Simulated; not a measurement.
# CH6AlGaOSi: reading failed and doubtful runs

Aim: try 3 inputs for CH6AlGaOSi as typed, read how each ends, and find what has to change.

Method: the settings change from run to run; program: unnamed code, Gaussian basis.

## Step 1: The molecule

The geometry comes from an earlier relaxation with PBE0-D4 in a triple-zeta def2 set; it is a stationary point, not always the lowest conformer.

SMILES `C[SiH2][Al]1[O][GaH]1`, 11 atoms, charge 0, spin multiplicity 1.

Atoms are counted from 1 here; the program's logs count them from 0.

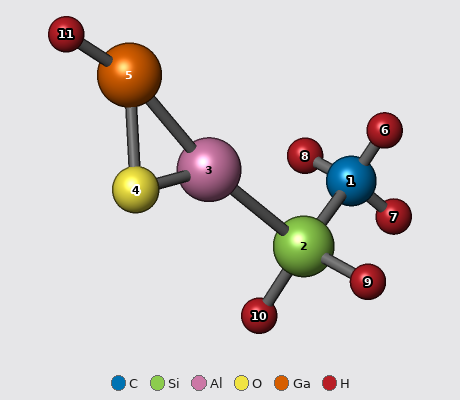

The geometry (carbon blue, silicon green, aluminium pink, oxygen yellow, gallium orange, hydrogen red); atoms are numbered from 1 in the order of the file.

## Step 2: Try 1

The input, in.yaml:

```yaml
crystal:
  periodic: [false, false, false]
  atoms:
    - {symbol: C, position_ang: [-0.701525, 1.212291, 1.889465]}
    - {symbol: Si, position_ang: [0.139960, -0.710025, -0.748426]}
    - {symbol: Al, position_ang: [0.139960, -0.710025, -1.048426]}
    - {symbol: O, position_ang: [0.752924, -1.505433, -2.592795]}
    - {symbol: Ga, position_ang: [-0.962418, -1.713707, -2.905591]}
    - {symbol: H, position_ang: [-1.310468, 0.639686, 2.020953]}
    - {symbol: H, position_ang: [-0.225136, 1.708476, 2.681139]}
    - {symbol: H, position_ang: [-1.095574, 1.892415, 1.202342]}
    - {symbol: H, position_ang: [1.572172, -0.603535, 1.634211]}
    - {symbol: H, position_ang: [1.842783, 1.319973, 0.632636]}
    - {symbol: H, position_ang: [-1.226525, -2.694805, -4.371833]}
basis:
  gaussian: {orbitals: def2-TZVPD}
hamiltonian: {xc: {name: CAM-B3LYP}}
```

Run with:

```console
$ dft run in.yaml --threads 4 --pin off --events-out ev --progress --plain --max-ram 10444MiB
```

Log:

```text
Functional definition: CAM-B3LYP
  name "CAM-B3LYP"
  cite "Yanai, Tew & Handy, Chem. Phys. Lett. 393, 51 (2004) doi:10.1016/j.cplett.2004.06.011"
  cite "Iikura, Tsuneda, Yanai & Hirao, J. Chem. Phys. 115, 3540 (2001) doi:10.1063/1.1383587"
  cite "Becke, Phys. Rev. A 38, 3098 (1988) doi:10.1103/PhysRevA.38.3098"
  cite "Lee, Yang & Parr, Phys. Rev. B 37, 785 (1988) doi:10.1103/PhysRevB.37.785"
  cite "Vosko, Wilk & Nusair, Can. J. Phys. 58, 1200 (1980) doi:10.1139/p80-159"
  parameter alpha = 0.19
  parameter beta = 0.46
  parameter omega = 0.33/bohr
  parameter ac = 0.81
  # Exact exchange under (alpha + beta erf(omega r))/r, Becke's under what is left of 1/r.
  exchange = (1 - alpha - beta)*b88_x + beta*b88_x_sr(omega) + alpha*exact_x + beta*exact_x_lr(omega)
  correlation = (1 - ac)*vwn5_c + ac*lyp_c
1631 factors; their error is unknown
608 factors; integrals over basis functions are off by at most 2.0e-5 eV
mean field evaluation 1: about -68202.4643 eV, gradient 1.3e2 eV
mean field evaluation 2: about -68071.6943 eV, gradient 2.5e2 eV
mean field evaluation 4: about -68236.7888 eV, gradient 5.4e1 eV
mean field evaluation 8: about -68246.4967 eV, gradient 2.0e0 eV
mean field evaluation 16: about -68246.7245 eV, gradient 4.1e-1 eV
a density is far from that of the atoms, so the factors are made again for it
1861 factors; integrals over basis functions are off by at most 1.1e-3 eV
608 factors; integrals over basis functions are off by at most 1.7e-5 eV
mean field evaluation 32: about -68246.7376 eV, gradient 2.6e-5 eV
mean field -68246.73763349 eV, -2508.0213487307 hartree, gradient 6.5e-5 eV, S^2 0.000000; 0 other end points of the search recorded, 0 dependent functions left out
reference -68246.73781612 eV, -2508.0213554422 hartree; 39, 39 occupied and 232, 232 virtual orbitals, 1861 factors
Total energy: -68246.73781612 eV, -2508.0213554422 hartree
```

Run time: 15 s. Hardware: 4 threads of Intel Xeon Platinum 8488C, shared host; peak memory 1.2 GiB.

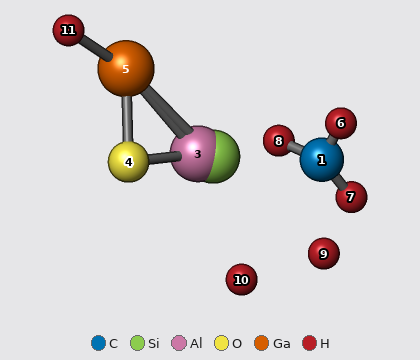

The geometry of this input.

What is wrong: It ended without an error, which proves nothing about the input. One atom was put on top of another. The shortest distance is 0.30 Å (Si2–Al3), against 1.09 Å in the relaxed molecule. Its coordinates are also moved off the relaxed structure (shortest distance 0.30 Å, against 1.09 Å), and have to be restored too. Its energy is no property of the relaxed molecule. Fix: restore the atom's position.

## Step 3: Try 2

The input, in.yaml:

```yaml
crystal:
  periodic: [false, false, false]
  atoms:
    - {symbol: C, position_ang: [-0.548997, 1.091035, 1.659051]}
    - {symbol: Si, position_ang: [0.789011, 0.370811, 0.834610]}
    - {symbol: Al, position_ang: [0.157259, -0.678459, -1.068657]}
    - {symbol: O, position_ang: [0.837569, -1.286267, -2.344855]}
    - {symbol: Ga, position_ang: [-0.811829, -1.652333, -2.747251]}
    - {symbol: H, position_ang: [-1.237344, 0.399551, 1.898303]}
    - {symbol: H, position_ang: [-0.241535, 1.534598, 2.506640]}
    - {symbol: H, position_ang: [-0.993267, 1.785745, 1.085255]}
    - {symbol: H, position_ang: [1.399236, -0.554714, 1.644765]}
    - {symbol: H, position_ang: [1.727996, 1.323180, 0.526348]}
    - {symbol: H, position_ang: [-1.078090, -2.333156, -3.994219]}
basis:
  gaussian: {orbitals: aug-cc-pVTZ}
total_charge: 3
magnetization: {spin_polarized: true, initial_magnetization: 1}
hamiltonian: {xc: {name: HF}}
correlation: {method: mp2}
output: {forces: true}
```

The command is unchanged.

Log:

```text
Functional definition: HF
  name "HF"
  cite "Fock, Z. Phys. 61, 126 (1930) doi:10.1007/BF01340294"
  parent pbe
  exchange = exact_x
  correlation = 0
2253 factors; integrals over basis functions are off by at most 1.0e-3 eV
mean field evaluation 1: about -69872.9646 eV, gradient 8.2e1 eV
mean field evaluation 2: about -69872.9801 eV, gradient 8.2e1 eV
mean field evaluation 4: about -69897.9655 eV, gradient 2.8e1 eV
mean field evaluation 8: about -69902.7344 eV, gradient 1.5e0 eV
mean field evaluation 16: about -69903.3345 eV, gradient 1.0e0 eV
mean field evaluation 32: about -69903.4900 eV, gradient 1.4e-1 eV
Error: SIGTERM received: run cancelled behind 60 evaluations of the mean field
```

Run time: 91 s. Hardware: 4 threads of Intel Xeon Platinum 8488C, shared host.

**Diagnosis.** Time ran out. The charge is far from anything that the molecule holds. The typed spin has to follow the charge. Its coordinates are also moved off the relaxed structure (shortest distance 1.00 Å, against 1.09 Å), and have to be restored too. It asks for charge +3; the species has 0. To mend it, type the charge that the molecule really has.

## Step 4: Try 3

The input, in.yaml:

```yaml
crystal:
  periodic: [false, false, false]
  atoms:
    - {symbol: C, position_ang: [-0.596736, 1.185907, 1.803316]}
    - {symbol: Si, position_ang: [0.857620, 0.403056, 0.907185]}
    - {symbol: Al, position_ang: [0.170933, -0.737455, -1.161584]}
    - {symbol: O, position_ang: [0.910401, -1.398116, -2.548755]}
    - {symbol: Ga, position_ang: [-0.882422, -1.796015, -2.986143]}
    - {symbol: H, position_ang: [-1.344939, 0.434294, 2.063373]}
    - {symbol: H, position_ang: [-0.262538, 1.668041, 2.724609]}
    - {symbol: H, position_ang: [-1.079638, 1.941027, 1.179625]}
    - {symbol: H, position_ang: [1.520908, -0.602950, 1.787788]}
    - {symbol: H, position_ang: [1.878256, 1.438239, 0.572118]}
    - {symbol: H, position_ang: [-1.171837, -2.536039, -4.341542]}
basis:
  gaussian: {orbitals: x2c-TZVPPall}
hamiltonian: {xc: {name: B2PLYP}, dispersion: rvv10}
output: {forces: true}
```

Same command.

Log:

```text
Error: invalid value for `hamiltonian.dispersion`: this functional's text states its nonlocal part
```

Run time: 0.05 s. Hardware: 4 threads of Intel Xeon Platinum 8488C, shared host.

**Diagnosis.** The program refused the input. The dispersion term doesn't go with the functional. To mend it, leave the dispersion key out, or pick one that has parameters for this functional.

## Step 5: How the tries ended

| try | level | ended | cause | time |
| --- | --- | --- | --- | --- |
| 1 | CAM-B3LYP/def2-TZVPD | converged | one atom was put on top of another | 15 s |
| 2 | MP2/aug-cc-pVTZ | timeout | the charge is far from anything that the molecule holds | 91 s |
| 3 | B2PLYP/x2c-TZVPPall | refused | the dispersion term doesn't go with the functional | 0.05 s |

In words: 1 converged, 1 timeout, 1 refused. A refusal costs next to no computing time. The dangerous case is the input that converges on a wrong geometry, charge, spin, basis or grid: often only a look at the input shows it.
